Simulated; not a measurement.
**CH4AlClGe: single points with varied inputs**

Aim: run CH4AlClGe under a spread of inputs, and see what each costs and gives.

Method: the settings change from run to run; program: unnamed code, Gaussian basis.

## (1) The relaxed structure

The structure was relaxed beforehand with PBE0-D4 in a triple-zeta def2 set.

8 atoms, charge 0, spin multiplicity 1.

Atoms are counted from 1 here; the program's logs count them from 0.

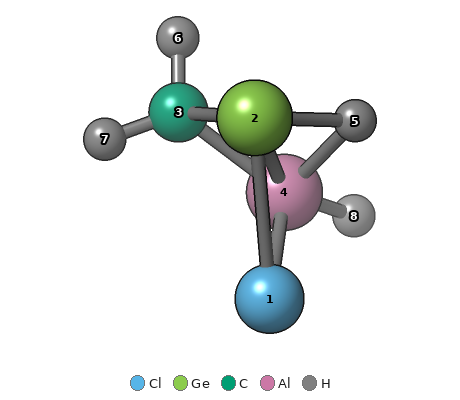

The geometry (chlorine blue, germanium green, carbon teal, aluminium pink, hydrogen grey); atoms are numbered from 1 in the order of the file.

## (2) BLYP/cc-pVDZ

Options: D4 dispersion, the search for lower states set to light.

File in.yaml:

```yaml
crystal:
  periodic: [false, false, false]
  atoms:
    - {symbol: Cl, position_ang: [-1.258617, -0.989465, -1.568360]}
    - {symbol: Ge, position_ang: [0.079147, 1.197997, -1.214365]}
    - {symbol: C, position_ang: [1.126975, 0.014547, 0.068414]}
    - {symbol: Al, position_ang: [-0.651260, -0.543219, 0.535335]}
    - {symbol: H, position_ang: [-1.102142, 1.231289, 0.052037]}
    - {symbol: H, position_ang: [1.645408, 0.641508, 0.801361]}
    - {symbol: H, position_ang: [1.836048, -0.626808, -0.451628]}
    - {symbol: H, position_ang: [-1.583258, -0.983049, 1.721307]}
basis:
  gaussian: {orbitals: cc-pVDZ}
hamiltonian: {xc: {name: BLYP}, dispersion: d4}
scf: {lower_state_search: light}
output: {forces: true}
```

Started as:

```bash
> dft run in.yaml --threads 4 --pin off --events-out ev --progress --plain --max-ram 10444MiB
```

Log:

```text
Functional definition: BLYP
  name "BLYP"
  cite "Becke, Phys. Rev. A 38, 3098 (1988) doi:10.1103/PhysRevA.38.3098"
  cite "Lee, Yang & Parr, Phys. Rev. B 37, 785 (1988) doi:10.1103/PhysRevB.37.785"
  parameter beta = 0.0042
  parameter a = 0.04918
  parameter b = 0.132
  parameter c = 0.2533
  parameter d = 0.349
  exchange = b88_x(beta = beta)
  correlation = lyp_c(a = a, b = b, c = c, d = d)
1304 factors; their error is unknown
mean field evaluation 1: about -76728.9361 eV, gradient 6.8e1 eV
mean field evaluation 2: about -76670.2884 eV, gradient 1.2e2 eV
mean field evaluation 4: about -76740.2137 eV, gradient 1.4e1 eV
mean field evaluation 8: about -76740.8745 eV, gradient 1.1e-1 eV
mean field evaluation 16: about -76740.8287 eV, gradient 6.9e-4 eV
mean field -76740.82873230 eV, -2820.1734391100 hartree, gradient 8.9e-6 eV, S^2 0.000000; 0 other end points of the search recorded, 0 dependent functions left out
the calculation of the forces begins
reference -76740.82906859 eV, -2820.1734514685 hartree; 36, 36 occupied and 61, 61 virtual orbitals, 1304 factors
Total energy: -76741.32361850 eV, -2820.1916258426 hartree
Atom 0 at    -1.258617    -0.989465    -1.568360 Å, force    -0.385803    -0.485222    -0.692242 eV/Å
Atom 1 at     0.079147     1.197997    -1.214365 Å, force     0.132832     0.867543    -0.709946 eV/Å
Atom 2 at     1.126975     0.014547     0.068414 Å, force     0.042841    -0.159900     0.145490 eV/Å
Atom 3 at    -0.651260    -0.543219     0.535335 Å, force    -0.139929    -0.277910     0.852766 eV/Å
Atom 4 at    -1.102142     1.231289     0.052037 Å, force    -0.168562     0.111329     0.184343 eV/Å
Atom 5 at     1.645408     0.641508     0.801361 Å, force     0.264577     0.306986     0.390108 eV/Å
Atom 6 at     1.836048    -0.626808    -0.451628 Å, force     0.369245    -0.343793    -0.269754 eV/Å
Atom 7 at    -1.583258    -0.983049     1.721307 Å, force    -0.115201    -0.019032     0.099235 eV/Å
Dipole moment:     0.223624     0.136495     0.124142 e Å
```

Run time: 0.6 s. Hardware: 4 threads of Intel Xeon 6975P-C, shared host.

Largest force 1.129 eV/Å, dipole 1.39 D.

## (3) wPBEh/def2-SVPD

This run has a grid of angular degree 23.

Edit in.yaml of step 2 so:

```diff
@@ -12,5 +12,4 @@
 basis:
-  gaussian: {orbitals: cc-pVDZ}
-hamiltonian: {xc: {name: BLYP}, dispersion: d4}
-scf: {lower_state_search: light}
+  gaussian: {orbitals: def2-SVPD, final_grid: {core_spheres: 8, valence_spheres: 7, degree: 23}}
+hamiltonian: {xc: {name: wPBEh}}
 output: {forces: true}
```

Launched as before.

Log:

```text
Functional definition: wPBEh
  name "wPBEh"
  cite "Heyd, Scuseria & Ernzerhof, J. Chem. Phys. 118, 8207 (2003) doi:10.1063/1.1564060"
  cite "Krukau, Vydrov, Izmaylov & Scuseria, J. Chem. Phys. 125, 224106 (2006) doi:10.1063/1.2404663"
  cite "Heyd & Scuseria, J. Chem. Phys. 120, 7274 (2004) doi:10.1063/1.1668634"
  cite "Ernzerhof & Perdew, J. Chem. Phys. 109, 3313 (1998) doi:10.1063/1.476928"
  cite "Perdew, Burke & Ernzerhof, Phys. Rev. Lett. 77, 3865 (1996) doi:10.1103/PhysRevLett.77.3865"
  parent pbe
  parameter a = 0.25
  parameter omega = 0.11/bohr
  exchange = wpbe_x - a*pbe_x_sr(omega) + a*exact_x_sr(omega)
  correlation = pbe_c
1344 factors; integrals over basis functions are off by at most 1.0e-3 eV
151 factors; integrals over basis functions are off by at most 8.4e-7 eV
mean field evaluation 1: about -76705.2155 eV, gradient 5.5e1 eV
mean field evaluation 2: about -76687.5713 eV, gradient 8.6e1 eV
mean field evaluation 4: about -76712.6172 eV, gradient 5.5e0 eV
mean field evaluation 8: about -76712.7400 eV, gradient 6.7e-2 eV
mean field evaluation 16: about -76712.7400 eV, gradient 2.9e-5 eV
mean field -76712.73998559 eV, -2819.1411967077 hartree, gradient 2.9e-5 eV, S^2 0.000000; 0 other end points of the search recorded, 0 dependent functions left out
the calculation of the forces begins
reference -76712.74003831 eV, -2819.1411986451 hartree; 36, 36 occupied and 105, 105 virtual orbitals, 1344 factors
Total energy: -76712.74003831 eV, -2819.1411986451 hartree
Atom 0 at    -1.258617    -0.989465    -1.568360 Å, force    -0.135132    -0.174190    -0.265944 eV/Å
Atom 1 at     0.079147     1.197997    -1.214365 Å, force     0.041871     0.225614    -0.060116 eV/Å
Atom 2 at     1.126975     0.014547     0.068414 Å, force    -0.162673     0.008451    -0.057239 eV/Å
Atom 3 at    -0.651260    -0.543219     0.535335 Å, force    -0.052997    -0.044162     0.350823 eV/Å
Atom 4 at    -1.102142     1.231289     0.052037 Å, force     0.002721     0.018595    -0.023670 eV/Å
Atom 5 at     1.645408     0.641508     0.801361 Å, force     0.125843     0.156223     0.188934 eV/Å
Atom 6 at     1.836048    -0.626808    -0.451628 Å, force     0.193874    -0.183507    -0.138161 eV/Å
Atom 7 at    -1.583258    -0.983049     1.721307 Å, force    -0.013508    -0.007024     0.005372 eV/Å
Dipole moment:     0.221352     0.138844     0.161082 e Å
```

Wall time 1.3 s (4 threads of Intel Xeon 6975P-C, shared host); peak memory 0.41 GiB.

Largest force 0.358 eV/Å, dipole 1.47 D.

## (4) PBE0/cc-pVTZ

Set apart from the defaults: multiplicity 3, density fitting with def2-universal-jkfit, high accuracy.

Edit in.yaml of step 3 so:

```diff
@@ -12,4 +12,5 @@
 basis:
-  gaussian: {orbitals: def2-SVPD, final_grid: {core_spheres: 8, valence_spheres: 7, degree: 23}}
-hamiltonian: {xc: {name: wPBEh}}
-output: {forces: true}
+  gaussian: {orbitals: cc-pVTZ, fitting: {mean_field: def2-universal-jkfit}}
+magnetization: {spin_polarized: true, initial_magnetization: 2}
+hamiltonian: {xc: {name: PBE0}}
+accuracy: high
```

Same command.

Log:

```text
Functional definition: PBE0
  name "PBE0"
  cite "Adamo & Barone, J. Chem. Phys. 110, 6158 (1999) doi:10.1063/1.478522"
  cite "Perdew, Burke & Ernzerhof, Phys. Rev. Lett. 77, 3865 (1996) doi:10.1103/PhysRevLett.77.3865"
  parent pbe
  parameter a = 0.25
  parameter kappa = 0.804
  parameter beta = 0.06672455060314922
  exchange = (1 - a)*pbe_x(kappa = kappa, mu = beta*pi^2/3) + a*exact_x
  correlation = pbe_c(beta = beta)
669 factors; integrals over basis functions are off by at most 1.1e0 eV
mean field evaluation 1: about -76716.8022 eV, gradient 4.1e1 eV
mean field evaluation 2: about -76701.3320 eV, gradient 6.0e1 eV
mean field evaluation 4: about -76724.7918 eV, gradient 4.6e0 eV
mean field evaluation 8: about -76724.9325 eV, gradient 2.4e-1 eV
mean field evaluation 16: about -76724.9336 eV, gradient 4.2e-4 eV
mean field evaluation 32: about -76724.3500 eV, gradient 3.3e0 eV
mean field -76724.93362877 eV, -2819.5893048294 hartree, gradient 8.4e-8 eV, S^2 2.008373; 2 other end points of the search recorded, 0 dependent functions left out
reference -76724.93363178 eV, -2819.5893049402 hartree; 37, 35 occupied and 160, 162 virtual orbitals, 669 factors
Total energy: -76724.93363178 eV, -2819.5893049402 hartree
```

Wall time 5.5 s (4 threads of Intel Xeon 6975P-C, shared host); peak memory 0.63 GiB.

⟨S²⟩ 2.008.

## (5) r2SCAN/6-31G

This run has rVV10 dispersion, the search for lower states set to full.

Edit in.yaml of step 4 so:

```diff
@@ -12,5 +12,5 @@
 basis:
-  gaussian: {orbitals: cc-pVTZ, fitting: {mean_field: def2-universal-jkfit}}
-magnetization: {spin_polarized: true, initial_magnetization: 2}
-hamiltonian: {xc: {name: PBE0}}
-accuracy: high
+  gaussian: {orbitals: 6-31G}
+hamiltonian: {xc: {name: r2SCAN}, dispersion: rvv10}
+scf: {lower_state_search: full}
+output: {forces: true}
```

The command is unchanged.

Log:

```text
Functional definition: r2SCAN+rVV10
  name "r2SCAN+rVV10"
  cite "Furness, Kaplan, Ning, Perdew & Sun, J. Phys. Chem. Lett. 11, 8208 (2020) doi:10.1021/acs.jpclett.0c02405"
  cite "Furness, Kaplan, Ning, Perdew & Sun, J. Phys. Chem. Lett. 11, 9248 (2020) doi:10.1021/acs.jpclett.0c03077"
  cite "Vydrov & Van Voorhis, J. Chem. Phys. 133, 244103 (2010) doi:10.1063/1.3521275"
  cite "Sabatini, Gorni & de Gironcoli, Phys. Rev. B 87, 041108(R) (2013) doi:10.1103/PhysRevB.87.041108"
  cite "Ning et al., Phys. Rev. B 106, 075422 (2022) doi:10.1103/PhysRevB.106.075422"
  parent "r2scan"
  parameter k0 = 0.174
  parameter k1 = 0.065
  parameter a1 = 4.9479
  exchange = r2scan_x(k0 = k0, k1 = k1, a1 = a1)
  correlation = r2scan_c + rvv10(11.95, 0.0093)
783 factors; integrals over basis functions are off by at most 2.2e-4 eV
mean field evaluation 1: about -76716.2849 eV, gradient 5.3e1 eV
mean field evaluation 2: about -76716.2841 eV, gradient 5.3e1 eV
mean field evaluation 4: about -76722.8747 eV, gradient 1.2e1 eV
mean field evaluation 8: about -76723.4660 eV, gradient 3.3e-1 eV
mean field evaluation 16: about -76723.4690 eV, gradient 4.1e-5 eV
mean field -76723.46898005 eV, -2819.5354799818 hartree, gradient 4.1e-5 eV, S^2 0.000000; 0 other end points of the search recorded, 0 dependent functions left out
the calculation of the forces begins
reference -76723.46899338 eV, -2819.5354804717 hartree; 36, 36 occupied and 36, 36 virtual orbitals, 783 factors
Total energy: -76723.46899338 eV, -2819.5354804717 hartree
Atom 0 at    -1.258617    -0.989465    -1.568360 Å, force    -0.490937    -0.636617    -1.173729 eV/Å
Atom 1 at     0.079147     1.197997    -1.214365 Å, force     0.481155     0.960502    -0.690034 eV/Å
Atom 2 at     1.126975     0.014547     0.068414 Å, force     0.099589     0.156343    -0.262825 eV/Å
Atom 3 at    -0.651260    -0.543219     0.535335 Å, force     0.072146    -0.358923     1.666597 eV/Å
Atom 4 at    -1.102142     1.231289     0.052037 Å, force    -0.149305     0.063591     0.164952 eV/Å
Atom 5 at     1.645408     0.641508     0.801361 Å, force     0.088413    -0.023910     0.170970 eV/Å
Atom 6 at     1.836048    -0.626808    -0.451628 Å, force     0.057402    -0.121532     0.015014 eV/Å
Atom 7 at    -1.583258    -0.983049     1.721307 Å, force    -0.158464    -0.039454     0.109056 eV/Å
Dipole moment:     0.320675     0.203827     0.295477 e Å
```

Wall time 1.6 s (4 threads of Intel Xeon 6975P-C, shared host).

Largest force 1.706 eV/Å, dipole 2.31 D.

[end of part 1 of 2]
